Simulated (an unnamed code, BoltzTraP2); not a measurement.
**Strain and the band edges of Cs2Se**

What does a small strain do to the gap and valleys of Cs2Se? The cell was relaxed beforehand at this level; its volume lies 25.5 % under that of the starting entry.

Main program and level: unnamed code; DFT LDA, scalar-relativistic, plane waves, PAW.

**1. Starting point**

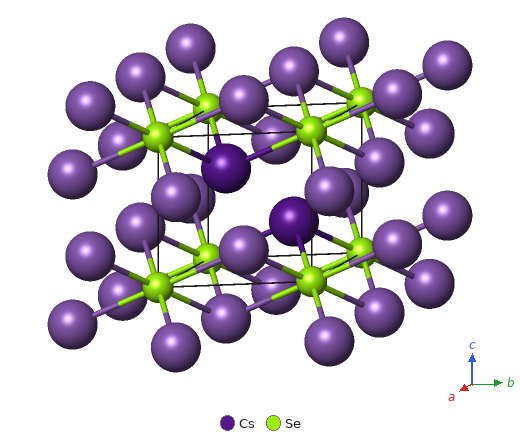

The starting structure, seen slightly off an axis (caesium purple, selenium green). Some periodic images of atoms are drawn too.

**2. Tighter thresholds**

The runs that follow take small differences, which need a base closer to rest than an ordinary relaxation gives.

input.yaml

```yaml
crystal:
  lattice:
    - [5.3466344816, -2.804e-07, 0.0]
    - [-2.673316998, 4.630321426, 0.0]
    - [0.0, 0.0, 5.2306246747]
  atoms:
    - { symbol: Cs, position: [0.6666666667, 0.3333333333, 0.7154329022] }
    - { symbol: Cs, position: [0.3333333333, 0.6666666667, 0.2845670978] }
    - { symbol: Se, position: [0.0, 0.0, 0.0] }
kpoints:
  mp_grid: { grid: [6, 6, 6] }
hamiltonian:
  xc: lda
scf:
  occupations: { method: fixed }
output:
  forces: true
  stress: true
  eigenvalues: true
relax:
  adjacent_minimum: "off"
  f_tol: 0.001
  max_steps: 60
  cell: { stress_tol: 0.01 }
```

The run is started by

```sh
$ dft run input.yaml --threads 2 --pin off --max-ram 5120MiB --backend cpu --events-out ev --progress --plain --runs-dir out
```

Numbers of over 12 decimals in the logs are rounded to 6 here.

Log:

```text
Engine: dft, aarch64-unknown-linux-gnu
Pseudopotentials: kind: paw
Pseudopotential: Cs, paw, valence charge 9, recommended cutoff 420 eV (normal), Cs.paw
Pseudopotential: Se, paw, valence charge 16, recommended cutoff 420 eV (normal), Se.paw
Functional definition: SPW92
  exchange = slater_x
  correlation = pw_c
Crystal: 3 atoms, lattice volume = 129.493 Å³
Basis set: ecut = 420 eV, 2543 PW (Γ)
[...]
F+E_penalty+E_count = -16396.07124550 eV   max|allowed force component| = 4.229e-4 eV/Å   (the final SCF, on the basis selected at the relaxed cell)
  cell:  # Å, volume = 129.4927 Å³
    - [5.346634, -2.803806451916535e-7, 0.0]
    - [-2.673317, 4.630321, 0.0]
    - [0.0, 0.0, 5.2306246747]
  atoms:
    - { symbol: Cs, position: [0.666667, 0.333333, 0.715433] }
    - { symbol: Cs, position: [0.333333, 0.666667, 0.2845670978] }
    - { symbol: Se, position: [0.0, 0.0, 0.0] }
[key lines of the parts left out:]
SCF converged after 7 iterations
Free energy (F): -16396.071245 eV
Fermi energy:    5.029924 eV
P = ⅓ Tr σ = -0.0056 GPa (-0.056 kbar)
```

Run time: 6.6 s. Hardware: 2 threads of Arm Neoverse V1, shared host; peak memory 0.41 GiB.

Little changed from the start: no atom moved by 0.005 Å and no cell edge by 0.1 %.

Numbers from this step:

```
free energy                         : -16396.0712 eV
pressure                            : -0.005631 GPa
energy per atom                     : -5465.3571 eV
volume per atom                     : 43.16 Å³
VBM k                               : 0.3333, 0.3333, 0
CBM k                               : 0, 0, 0
gap on the ground-state mesh        : 1.634 eV
direct gap on the ground-state mesh : 2.030 eV
```

**3. Effective masses**

Central differences along 13 directions give the curvature at each extremum. Two step lengths are used, which the caption names.

input.yaml, the sections that differ from step 2:

```yaml
scf:
  occupations: { method: gaussian, width: 0.01 }
  n_extra_bands: 9
output:
  eigenvalues: true
  eigenstates:
    kpoints:
      - [0.0, 0.0, 0.0]
      - [0.006807546, -0.003403773, 0.0]
      - [0.0, 0.005895508, 0.0]
      - [0.0, 0.0, 0.006659838]
      - [0.004813662, 0.001761923, 0.0]
      - [0.004813663, -0.006575585, 0.0]
      - [0.004813662, -0.002406831, 0.004709217]
      - [0.004813662, -0.002406831, -0.004709217]
      [... 204 more points cut here ...]
checkpoint:
  read: start.run
  write: ck
  compress: false
  write_wavefunctions: false
  write_every: 100000
# crystal, kpoints, hamiltonian: as in step 2
# relax: removed
```

Log:

```text
[...]
Crystal: 3 atoms, lattice volume = 129.493 Å³
Basis set: ecut = 420 eV, 2543 PW (Γ)
Bands: 26, of which v1, the nominal top of the filled ones, is band 17 counted from 1 (16 counted from 0)
Symmetry: 12 space group operations
[...]
k-points: 34 of 216
[...]
--- Band table (eV; the first three rows and the last of 34) ---
  k-point 0: bands = [... 13 lower, -2.9135, 4.4593, 4.5147, 4.5147, 6.6640, 8.2657, 9.3550, 9.3550, ... 5 higher]
  k-point 1: bands = [... 13 lower, -2.9647, 4.2999, 4.4567, 4.4567, 7.1099, 8.4471, 8.9287, 8.9287, ... 5 higher]
  k-point 2: bands = [... 13 lower, -3.0691, 4.0446, 4.3506, 4.3506, 8.1564, 8.2529, 8.2529, 9.0897, ... 5 higher]
  k-point 33: bands = [... 13 lower, -2.6606, 4.5069, 4.5117, 4.5117, 9.2812, 9.2812, 9.7083, 10.0271, ... 5 higher]
[key lines of the parts left out:]
SCF converged after 3 iterations
Free energy (F): -16396.071245 eV
Fermi energy:    5.846982 eV
```

The job ended after 14 s (2 threads; peak memory 0.57 GiB; 27 s of CPU time).

Numbers from this step:

| Quantity | Value |
| --- | --- |
| gap | 1.634 eV |
| least direct gap at the extrema | 2.030 eV |

Principal masses from central differences at 0.008 and 0.03 1/Å; none where several bands meet, where no mass tensor could be fitted or where the gap at the point is too small for a parabola. Band extrema:

```
      band  point      k1      k2  k3  valleys in the zone  degeneracy  E - E_VBM (eV)  direct gap there (eV)  m1 (m_e)  m2 (m_e)  m3 (m_e)  DOS mass of one valley (m_e)  conductivity mass (m_e)  non-parabolicity (1/eV)
conduction      Γ       0       0   0                    1           1           1.634                  2.149      0.25      0.25     0.315                          0.27                    0.269                        -
conduction      M       0    -0.5   0                    3           1           2.006                   2.03     0.332     0.719      1.41                         0.695                    0.587                        -
   valence      K  0.3333  0.3333   0                    2           1               0                  2.715     0.811      3.59      3.59                          2.19                     1.68                        -
   valence      M       0    -0.5   0                    3           1         -0.0246                   2.03         -         -         -                             -                        -                        -
```

The refined gap is 1.634 eV, within a few meV of the value on the ground-state mesh. Spin–orbit coupling is left out, and with these heavy atoms it can move the edges and change the masses.

**4. Strained cell: uniform, +0.5 %**

Uniform scaling of the cell gives the volume potentials and the stiffness against it.

The cell differs from the one that the last finished run ended in (a 5.347 → 5.373 Å, b 5.347 → 5.373 Å, c 5.231 → 5.257 Å).

input.yaml

```yaml
crystal:
  lattice:
    - [5.373367654, -2.818e-07, 0.0]
    - [-2.686683583, 4.6534730331, 0.0]
    - [0.0, 0.0, 5.2567777981]
  atoms:
    - { symbol: Cs, position: [0.6666666667, 0.3333333333, 0.7154329022] }
    - { symbol: Cs, position: [0.3333333333, 0.6666666667, 0.2845670978] }
    - { symbol: Se, position: [0.0, 0.0, 0.0] }
kpoints:
  mp_grid: { grid: [6, 6, 4] }
hamiltonian:
  xc: lda
scf:
  occupations: { method: gaussian, width: 0.01 }
  n_extra_bands: 6
output:
  forces: true
  stress: true
  eigenvalues: true
  eigenstates:
    kpoints:
      - [0.0, 0.0, 0.0]
      - [0.5, 0.5, 0.0]
      - [0.0, 0.5, 0.0]
      - [0.5, 0.0, 0.0]
      - [0.333333333, 0.333333333, 0.0]
  write_potential: true
  volumetric_format: npy
relax:
  adjacent_minimum: "off"
  f_tol: 0.002
  max_steps: 30
```

Log:

```text
[...]
k-point 23: bands = [... 13 lower, -2.8299, 4.3952, 4.3952, 4.3972, 9.0932, 9.0932, 9.5296, 9.8539, ... 2 higher]
--- Relaxed structure (4 steps of the walk, 4 accepted, 0 SCFs on fresh bases) ---
  F+E_penalty+E_count = -16396.06972602 eV   max|allowed force component| = 9.121e-5 eV/Å
  atoms:
    - { symbol: Cs, position: [0.666667, 0.333333, 0.718045] }
    - { symbol: Cs, position: [0.333333, 0.666667, 0.281955] }
    - { symbol: Se, position: [0, 0, 0] }
[key lines of the parts left out:]
SCF converged after 2 iterations
Free energy (F): -16396.069726 eV
Fermi energy:    5.698977 eV
P = ⅓ Tr σ = -0.2076 GPa (-2.076 kbar)
```

Run time: 8.7 s. Hardware: 2 threads; peak memory 0.4 GiB; 17 s of CPU time.

The steps of the relaxation:

```
step  energy less that of the first step (eV)  largest force component (eV/Å)
   1                                   0.0000                          0.0270
   2                                  -0.0003                          0.0139
   3                                  -0.0004                          0.0001
   4                                  -0.0004                          0.0001
```

The run keeps the 12 symmetry operations that it works with, so distortions that break them were not tested.

The atoms that moved most (Å):

```
atom     dx     dy      dz  length
 Cs2  0.000  0.000  -0.014   0.014
 Cs1  0.000  0.000   0.014   0.014
```

The relaxed structure:

```xyz
3
Lattice="5.3734 0.0000 0.0000 -2.6867 4.6535 0.0000 0.0000 0.0000 5.2568" Properties=species:S:1:pos:R:3 pbc="T T T"
Cs    2.6867    1.5512    3.7746
Cs    0.0000    3.1023    1.4822
Se    0.0000    0.0000    0.0000
```

A gap read on the k-mesh alone can miss the band edges.

From the run's Fermi level; bands 1 to 17 are filled. Levels at the listed points:

```
    k1      k2  k3  band 15 (eV)  band 16 (eV)  band 17 (eV)  band 18 (eV)  band 19 (eV)  band 20 (eV)
     0       0   0        -1.352        -1.307        -1.307        0.7893         2.429         3.527
   0.5     0.5   0        -1.575        -1.136       -0.8115          1.24         2.749         2.769
     0     0.5   0        -1.575        -1.136       -0.8115          1.24         2.749         2.769
   0.5       0   0        -1.575        -1.136       -0.8115          1.24         2.749         2.769
0.3333  0.3333   0        -1.172        -1.172       -0.7893         1.905         1.905         2.165
```

The pressure is -0.21 GPa.

**5. Strained cell: uniform, -0.5 %**

The same strain reversed: the difference of the two runs gives the linear term.

The cell differs from the one that the last finished run ended in (a 5.373 → 5.320 Å, b 5.373 → 5.320 Å, c 5.257 → 5.204 Å).

input.yaml: that of step 4 with these lines changed.

```diff
@@ -2,5 +2,5 @@
   lattice:
-    - [5.373367654, -2.818e-07, 0.0]
-    - [-2.686683583, 4.6534730331, 0.0]
-    - [0.0, 0.0, 5.2567777981]
+    - [5.3199013092, -2.79e-07, 0.0]
+    - [-2.659950413, 4.6071698189, 0.0]
+    - [0.0, 0.0, 5.2044715513]
   atoms:
```

Log:

```text
[...]
Crystal: 3 atoms, lattice volume = 127.560 Å³
Basis set: ecut = 420 eV, 2519 PW (Γ)
Bands: 23, of which v1, the nominal top of the filled ones, is band 17 counted from 1 (16 counted from 0)
Symmetry: 12 space group operations
[...]
k-points: 24 of 144
[...]
k-point 23: bands = [... 13 lower, -2.4870, 4.6193, 4.6313, 4.6313, 9.4715, 9.4715, 9.8918, 10.2048, ... 2 higher]
--- Relaxed structure (4 steps of the walk, 4 accepted, 0 SCFs on fresh bases) ---
  F+E_penalty+E_count = -16396.06980161 eV   max|allowed force component| = 1.166e-4 eV/Å
  atoms:
    - { symbol: Cs, position: [0.666667, 0.333333, 0.712875] }
    - { symbol: Cs, position: [0.333333, 0.666667, 0.287125] }
    - { symbol: Se, position: [0, 0, 0] }
[key lines of the parts left out:]
SCF converged after 2 iterations
Free energy (F): -16396.069802 eV
Fermi energy:    5.999014 eV
P = ⅓ Tr σ = 0.2175 GPa (2.175 kbar)
```

Run time: 8.7 s. Hardware: 2 threads; peak memory 0.4 GiB; 17 s of CPU time.

The steps of the relaxation:

```
step  energy less that of the first step (eV)  largest force component (eV/Å)
   1                                   0.0000                          0.0286
   2                                  -0.0003                          0.0135
   3                                  -0.0004                          0.0001
   4                                  -0.0004                          0.0001
```

Forces are held to the 12 operations that the run works with; a distortion that breaks them can't arise in this run.

The atoms that moved most (Å):

```
atom     dx     dy      dz  length
 Cs1  0.000  0.000  -0.013   0.013
 Cs2  0.000  0.000   0.013   0.013
```

The relaxed structure:

```xyz
3
Lattice="5.3199 0.0000 0.0000 -2.6600 4.6072 0.0000 0.0000 0.0000 5.2045" Properties=species:S:1:pos:R:3 pbc="T T T"
Cs    2.6600    1.5357    3.7101
Cs    0.0000    3.0714    1.4943
Se    0.0000    0.0000    0.0000
```

From the run's Fermi level; bands 1 to 17 are filled. Levels at the listed points:

```
    k1      k2  k3  band 15 (eV)  band 16 (eV)  band 17 (eV)  band 18 (eV)  band 19 (eV)  band 20 (eV)
     0       0   0        -1.425        -1.359        -1.359        0.8455         2.408         3.489
   0.5     0.5   0        -1.634        -1.201       -0.8728         1.135         2.813          2.84
     0     0.5   0        -1.634        -1.201       -0.8728         1.135         2.813          2.84
   0.5       0   0        -1.634        -1.201       -0.8728         1.135         2.813          2.84
0.3333  0.3333   0        -1.218        -1.218       -0.8456         1.888         1.888         2.134
```

The pressure is 0.22 GPa.

**6. Strained cell: along x, +0.5 %**

A stretch along x gives the potentials and stresses for that axis.

The cell differs from the one that the last finished run ended in (a 5.320 → 5.373 Å, b 5.320 → 5.353 Å, c 5.204 → 5.231 Å).

input.yaml: that of step 5 with these lines changed.

```diff
@@ -2,5 +2,5 @@
   lattice:
-    - [5.3199013092, -2.79e-07, 0.0]
-    - [-2.659950413, 4.6071698189, 0.0]
-    - [0.0, 0.0, 5.2044715513]
+    - [5.373367654, -2.804e-07, 0.0]
+    - [-2.686683583, 4.630321426, 0.0]
+    - [0.0, 0.0, 5.2306246747]
   atoms:
```

Log:

```text
[...]
k-point 46: bands = [... 13 lower, -2.7691, 4.2728, 4.5918, 4.7487, 7.7441, 8.7946, 8.9596, 9.5759, ... 2 higher]
--- Relaxed structure (3 steps of the walk, 3 accepted, 0 SCFs on fresh bases) ---
  F+E_penalty+E_count = -16396.07070352 eV   max|allowed force component| = 2.199e-6 eV/Å
  atoms:
    - { symbol: Cs, position: [0.666608, 0.333216, 0.716225] }
    - { symbol: Cs, position: [0.333392, 0.666784, 0.283775] }
    - { symbol: Se, position: [0, 0, 0.0] }
[key lines of the parts left out:]
SCF converged after 5 iterations
Free energy (F): -16396.070704 eV
Fermi energy:    5.799171 eV
P = ⅓ Tr σ = -0.0920 GPa (-0.920 kbar)
```

Elapsed: 13 s, on 2 threads; peak memory 0.44 GiB; 26 s of CPU time.

Hardly anything moved in the relaxation; the energy changed by under 0.2 meV an atom.

From the run's Fermi level; bands 1 to 17 are filled. Levels at the listed points:

```
    k1      k2  k3  band 15 (eV)  band 16 (eV)  band 17 (eV)  band 18 (eV)  band 19 (eV)  band 20 (eV)
     0       0   0        -1.372         -1.33        -1.321        0.8055         2.416         3.515
   0.5     0.5   0        -1.598        -1.157       -0.8314         1.202         2.771         2.791
     0     0.5   0        -1.592         -1.16       -0.8271         1.207         2.776         2.779
   0.5       0   0        -1.598        -1.157       -0.8314         1.202         2.771         2.791
0.3333  0.3333   0        -1.192        -1.187       -0.8055         1.894         1.895         2.159
```

**7. Strained cell: along x, -0.5 %**

The opposite sign, so that central differences cancel the even orders.

The cell differs from the one that the last finished run ended in (a 5.373 → 5.320 Å, b 5.353 → 5.340 Å, γ 120.1 → 119.9°).

input.yaml: that of step 6 with these lines changed.

```diff
@@ -2,4 +2,4 @@
   lattice:
-    - [5.373367654, -2.804e-07, 0.0]
-    - [-2.686683583, 4.630321426, 0.0]
+    - [5.3199013092, -2.804e-07, 0.0]
+    - [-2.659950413, 4.630321426, 0.0]
     - [0.0, 0.0, 5.2306246747]
```

Log:

```text
[...]
Crystal: 3 atoms, lattice volume = 128.845 Å³
Basis set: ecut = 420 eV, 2543 PW (Γ)
Bands: 23, of which v1, the nominal top of the filled ones, is band 17 counted from 1 (16 counted from 0)
Symmetry: 4 space group operations
[...]
k-points: 47 of 144
[...]
k-point 46: bands = [... 13 lower, -2.6528, 4.3508, 4.6721, 4.8285, 7.8230, 8.9158, 9.0767, 9.7052, ... 2 higher]
--- Relaxed structure (3 steps of the walk, 3 accepted, 0 SCFs on fresh bases) ---
  F+E_penalty+E_count = -16396.07075094 eV   max|allowed force component| = 1.376e-5 eV/Å
  atoms:
    - { symbol: Cs, position: [0.666725, 0.333450, 0.714595] }
    - { symbol: Cs, position: [0.333275, 0.666550, 0.285405] }
    - { symbol: Se, position: [0, 0, 0.0] }
[key lines of the parts left out:]
SCF converged after 5 iterations
Free energy (F): -16396.070751 eV
Fermi energy:    5.895716 eV
P = ⅓ Tr σ = 0.0833 GPa (0.833 kbar)
```

It took 13 s on 2 threads; peak memory 0.44 GiB; 26 s of CPU time.

No atom moved by 0.005 Å in the relaxation.

From the run's Fermi level; bands 1 to 17 are filled. Levels at the listed points:

```
    k1      k2  k3  band 15 (eV)  band 16 (eV)  band 17 (eV)  band 18 (eV)  band 19 (eV)  band 20 (eV)
     0       0   0        -1.404        -1.343        -1.334        0.8285         2.421           3.5
   0.5     0.5   0         -1.61        -1.178       -0.8519         1.174         2.791          2.82
     0     0.5   0        -1.616        -1.175       -0.8564         1.169         2.786         2.832
   0.5       0   0         -1.61        -1.178       -0.8519         1.174         2.791          2.82
0.3333  0.3333   0        -1.202        -1.198       -0.8286         1.901         1.902         2.141
```

**8. Strained cell: along z, +0.5 %**

A stretch along z gives the potentials and stresses for that axis.

The cell differs from the one that the last finished run ended in (a 5.320 → 5.347 Å, c 5.231 → 5.257 Å; other edges change by under 0.2 %).

input.yaml: that of step 7 with these lines changed.

```diff
@@ -2,5 +2,5 @@
   lattice:
-    - [5.3199013092, -2.804e-07, 0.0]
-    - [-2.659950413, 4.630321426, 0.0]
-    - [0.0, 0.0, 5.2306246747]
+    - [5.3466344816, -2.804e-07, 0.0]
+    - [-2.673316998, 4.630321426, 0.0]
+    - [0.0, 0.0, 5.2567777981]
   atoms:
```

Log:

```text
[...]
Crystal: 3 atoms, lattice volume = 130.140 Å³
Basis set: ecut = 420 eV, 2543 PW (Γ)
Bands: 23, of which v1, the nominal top of the filled ones, is band 17 counted from 1 (16 counted from 0)
Symmetry: 12 space group operations
[...]
k-points: 24 of 144
[...]
k-point 23: bands = [... 13 lower, -2.7117, 4.4728, 4.4728, 4.4729, 9.2133, 9.2133, 9.6282, 9.9838, ... 2 higher]
--- Relaxed structure (3 steps of the walk, 3 accepted, 0 SCFs on fresh bases) ---
  F+E_penalty+E_count = -16396.07095584 eV   max|allowed force component| = 5.657e-6 eV/Å
  atoms:
    - { symbol: Cs, position: [0.666667, 0.333333, 0.716359] }
    - { symbol: Cs, position: [0.333333, 0.666667, 0.283641] }
    - { symbol: Se, position: [0, 0, 0] }
[key lines of the parts left out:]
SCF converged after 5 iterations
Free energy (F): -16396.070956 eV
Fermi energy:    5.794020 eV
P = ⅓ Tr σ = -0.0424 GPa (-0.424 kbar)
```

Elapsed: 7.1 s, on 2 threads; peak memory 0.4 GiB; 14 s of CPU time.

From the run's Fermi level; bands 1 to 17 are filled. Levels at the listed points:

```
    k1      k2  k3  band 15 (eV)  band 16 (eV)  band 17 (eV)  band 18 (eV)  band 19 (eV)  band 20 (eV)
     0       0   0        -1.383        -1.319        -1.319        0.8119         2.435         3.512
   0.5     0.5   0        -1.591        -1.154       -0.8345         1.209         2.766         2.807
     0     0.5   0        -1.591        -1.154       -0.8345         1.209         2.766         2.807
   0.5       0   0        -1.591        -1.154       -0.8345         1.209         2.766         2.807
0.3333  0.3333   0        -1.182        -1.182        -0.812         1.913         1.913         2.147
```

(Part 1 of 2 ends here.)

[Launcher and loader lines and one remark on files are left out of these logs.]

[Logs are printed without paths, hosts, clocks, repeated set-up lines and the standing remarks that a program may print on its own settings, such as how far it seeks lower states.]

[Hosts, paths, dates, database ids (printed as entryN), source tags and the programs' standing remarks are cut or masked in the printed files.]
